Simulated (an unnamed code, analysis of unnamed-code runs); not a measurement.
# How often does O try the jump in TaAlO4 (C2/m)?, part 2 of 2

Aim: the prefactor of a hop in TaAlO4 (C2/m) (V_O hop (2.5 Å), charge 0) from the modes of the moving atom at the start and at the top of a path found beforehand. Model: a cell of 48 host atoms with 1 O taken out.

unnamed code; plane-wave PAW DFT, LDA; finite-difference force constants of the moving atom alone.

So far. Step 2 (Vibrations of the moving atom at the start point): The three modes are 333, 465 and 735 cm⁻¹: all real, a minimum for this atom with the others held.

**3. Vibrations of the moving atom at the top of the path**

The same at the top, where the mode along the path should be imaginary.

File q0.top.modes/input.yaml:

```yaml
crystal:
  lattice:
    - [-1.95138911, 3.74990733, 6.0985647]
    - [10.10038375, 0.0, 6.1005977]
    - [12.05177286, 3.74990733, 0.00203299]
  atoms:
    - { symbol: Ta, position: [0.05510707, 0.18145156, 0.42455939] }
    - { symbol: Ta, position: [0.06168514, 0.1554214, 0.94139054] }
    - { symbol: Ta, position: [0.56326173, 0.66169676, 0.45092275] }
[... 6 atom lines left out ...]
    - { symbol: Al, position: [0.31968331, 0.47468168, 0.71972247] }
[... 2 atom lines left out ...]
    - { symbol: Al, position: [0.19449793, 0.98592855, 0.30606656] }
[... 2 atom lines left out ...]
    - { symbol: Al, position: [0.75993505, 0.47022623, 0.85892929] }
    - { symbol: O, position: [0.29151561, 0.92352173, 0.20359432] }
[... 2 atom lines left out ...]
    - { symbol: O, position: [0.63590628, 0.52646573, 0.68960162] }
[... 5 atom lines left out ...]
    - { symbol: O, position: [0.40229213, 0.4582483, 0.60213302] }
[... 9 atom lines left out ...]
    - { symbol: O, position: [0.86621013, 0.64149921, 0.74243944] }
[... 2 atom lines left out ...]
    - { symbol: O, position: [0.72311806, 0.79287615, 0.34894307] }
[... 4 atom lines left out ...]
    - { symbol: O, position: [0.54585642, 0.24788301, 0.97941021] }
[... 1 atom line left out ...]
    - { symbol: O, position: [0.94716222, 0.18522073, 0.07228006] }
    - { symbol: O, position: [0.9290266, 0.213276, 0.54934538] }
  symmetry: { detect: false }
basis:
  ecutwfc: 420
  xc_grid: 2
hamiltonian:
  xc: lda
kpoints:
  mp_grid: { grid: [1, 1, 1] }
scf:
  occupations: { method: fixed }
  max_iter: 80
phonons:
  supercell: [1, 1, 1]
  displaced_sites: [19]
  amplitude: 0.02
```

On the command line:

```bash
$ dft run input.yaml --threads 4 --pin off --max-ram 7536MiB --backend cpu --events-out ev --progress --plain --runs-dir out
```

Numbers of over 12 decimals in the logs are rounded to 6 here.

The program printed:

```text
[...]
Crystal: 47 atoms, lattice volume = 551.255 Å³
Basis set: ecut = 420 eV, 10815 PW (Γ), exchange–correlation on 100×160×180 points (8 copies of the dense FFT grid, shifted against one another)
Bands: 204, of which v1, the nominal top of the filled ones, is band 157 counted from 1 (156 counted from 0)
Symmetry: 1 space group operations
k-points: 1
[...]
SCF iter   1: F=—  HF=-98837.190776 eV  |F-HF|=—  |Δ(HF+E_count)|=         —  Δρ=2.23e-2  dr2=3.90e0  ethr=1.77e-3  ⟨swp⟩=5.0  Hψ=720  notcnv=0  defer=44
[...]
SCF iter  14: F=-98836.210581 eV  HF=-98836.210581 eV  |F-HF|=2.91e-11  |Δ(HF+E_count)|=  3.49e-10  Δρ=2.18e-7  dr2=3.29e-10  ethr=1.00e-12  ⟨swp⟩=13.0  Hψ=1060  notcnv=0
SCF 1 converged in 14 iterations: F = -98836.210581 eV  dr2 = 3.29e-10
[...]
SCF iter  11: F=-98836.204631 eV  HF=-98836.204631 eV  |F-HF|=0.00e0  |Δ(HF+E_count)|=  2.91e-11  Δρ=8.45e-8  dr2=5.52e-11  ethr=1.00e-12  ⟨swp⟩=4.0  Hψ=605  notcnv=0
SCF 2 converged in 11 iterations: F = -98836.204631 eV  dr2 = 5.52e-11
[...]
SCF iter   7: F=-98836.204364 eV  HF=-98836.204364 eV  |F-HF|=1.46e-11  |Δ(HF+E_count)|=  1.31e-10  Δρ=9.21e-8  dr2=6.10e-11  ethr=1.00e-12  ⟨swp⟩=3.0  Hψ=697  notcnv=0
SCF 3 converged in 7 iterations: F = -98836.204364 eV  dr2 = 6.10e-11
[...]
SCF iter  11: F=-98836.206335 eV  HF=-98836.206335 eV  |F-HF|=1.46e-11  |Δ(HF+E_count)|=  1.46e-11  Δρ=9.19e-8  dr2=5.42e-11  ethr=1.00e-12  ⟨swp⟩=5.0  Hψ=631  notcnv=0
SCF 4 converged in 11 iterations: F = -98836.206335 eV  dr2 = 5.42e-11
[...]
SCF iter   7: F=-98836.205927 eV  HF=-98836.205927 eV  |F-HF|=1.46e-11  |Δ(HF+E_count)|=  2.91e-11  Δρ=6.97e-8  dr2=2.91e-11  ethr=1.00e-12  ⟨swp⟩=5.0  Hψ=613  notcnv=0
SCF 5 converged in 7 iterations: F = -98836.205927 eV  dr2 = 2.91e-11
[...]
SCF iter  10: F=-98836.208997 eV  HF=-98836.208997 eV  |F-HF|=2.91e-11  |Δ(HF+E_count)|=  1.46e-11  Δρ=8.98e-8  dr2=5.82e-11  ethr=1.00e-12  ⟨swp⟩=4.0  Hψ=634  notcnv=0
SCF 6 converged in 10 iterations: F = -98836.208997 eV  dr2 = 5.82e-11
[...]
SCF iter   6: F=-98836.209127 eV  HF=-98836.209127 eV  |F-HF|=1.46e-11  |Δ(HF+E_count)|=  1.75e-10  Δρ=1.40e-7  dr2=9.30e-11  ethr=1.00e-12  ⟨swp⟩=3.0  Hψ=761  notcnv=0
SCF 7 converged in 6 iterations: F = -98836.209127 eV  dr2 = 9.30e-11
SCF converged after 14 iterations
Free energy (F): -98836.210581 eV
[...]
Internal energy: -98836.210581 eV  (E = F + TS)
E sigma→0 (E₀):  -98836.210581 eV
Fermi energy:    9.612090 eV
[...]
--- Forces (eV/Å), atoms counted from 1 ---
  atom   1  Ta    -0.00478414    -0.00361230     0.00105977
  atom   2  Ta     0.00705016    -0.00622287     0.01110980
  atom   3  Ta    -0.00282447    -0.00540875     0.01688946
  [... 6 atoms left out ...]
  atom  10  Al    -0.00271806     0.00618994     0.00649638
  [... 2 atoms left out ...]
  atom  13  Al     0.00776066    -0.01498328     0.00439490
  [... 2 atoms left out ...]
  atom  16  Al    -0.04682111     0.00985319    -0.00730447
  [... 3 atoms left out ...]
  atom  20  O      0.00584728     0.01033831    -0.00440986
  [... 5 atoms left out ...]
  atom  26  O     -0.01521516    -0.00365103    -0.00862853
  [... 9 atoms left out ...]
  atom  36  O     -0.00620576    -0.01686107    -0.00157723
  [... 2 atoms left out ...]
  atom  39  O      0.01314012     0.00283713     0.00134815
  [... 4 atoms left out ...]
  atom  44  O     -0.00060154     0.00370111     0.00251148
  [... 1 atom left out ...]
  atom  46  O      0.00680971    -0.00470202     0.01911534
  [... 1 atom left out ...]
  max |Σ_I F_I| component: 2.80e-6 eV/Å
--- Band table (eV) ---
[...]
transpose residual: 4.3e-3 eV/Å²
[...]
frequencies among the named sites at Γ of the cell (cm⁻¹): -210.70 359.97 969.10
  unstable modes among the named sites: 1
  frequencies as built, with no sum rule (cm⁻¹): -210.69 359.97 969.10
  zero-point energy: 0.082392 eV/cell   skipped modes (ω ≤ 0): 1, of them read as no rigid motion or as one in doubt: 1 (1.000e0 modes/cell left out, lowest -210.70 cm⁻¹)
[...]
```

It took 20 s on 4 threads of Arm Neoverse V2, shared host; peak memory 0.7 GiB.

Numbers from this step:

```
free energy                : -98836.2106 eV
frequencies of moving atom : -210.7, 360.0, 969.1 cm⁻¹ (negative: imaginary)
```

The three modes are 211i, 360 and 969 cm⁻¹: one imaginary, a saddle of first order for this atom with the others held.

**4. Attempt frequency and hop rate**

Analysis of the runs above: harmonic transition-state theory from the moving atom's modes alone (Vineyard), LDA.

It gives:

* attempt frequency: 9.769 THz

Table of hop rate by temperature:

```csv
temperature (K),hop rate (1/s)
200,6.9e-44
300,3.6e-25
400,8.2e-16
600,1.9e-6
800,0.0896
1000,57.5
```

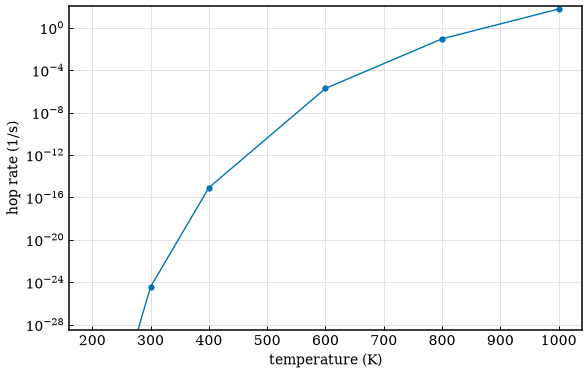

Hop rate, plotted against temperature.

**5. Results**

```
attempt frequency (attempt frequency and hop rate) : 9.77 THz
```

**Reading.** The attempt frequency, the product of the three frequencies at the start over that of the two real ones at the top (Vineyard), is 9.8 THz. With the barrier of 2.23 eV it gives 1.9e-06 hops a second at 600 K along this one path; equivalent neighbouring sites multiply that. The host's atoms were held, though they move along the path too, so the prefactor is rough. Keep in mind: sampling at the zone centre alone can move energies of charged and open-shell states by tenths of an eV or more in cells of this size; periodic copies of the defect are only 7.4 Å apart; spin–orbit coupling, which can matter with heavy atoms, is left out.

[Logs are printed without paths, hosts, clocks, repeated set-up lines and the standing remarks that a program may print on its own settings, such as how far it seeks lower states.]

[Hosts, paths, dates, database ids (printed as entryN), source tags and the programs' standing remarks are cut or masked in the printed files.]
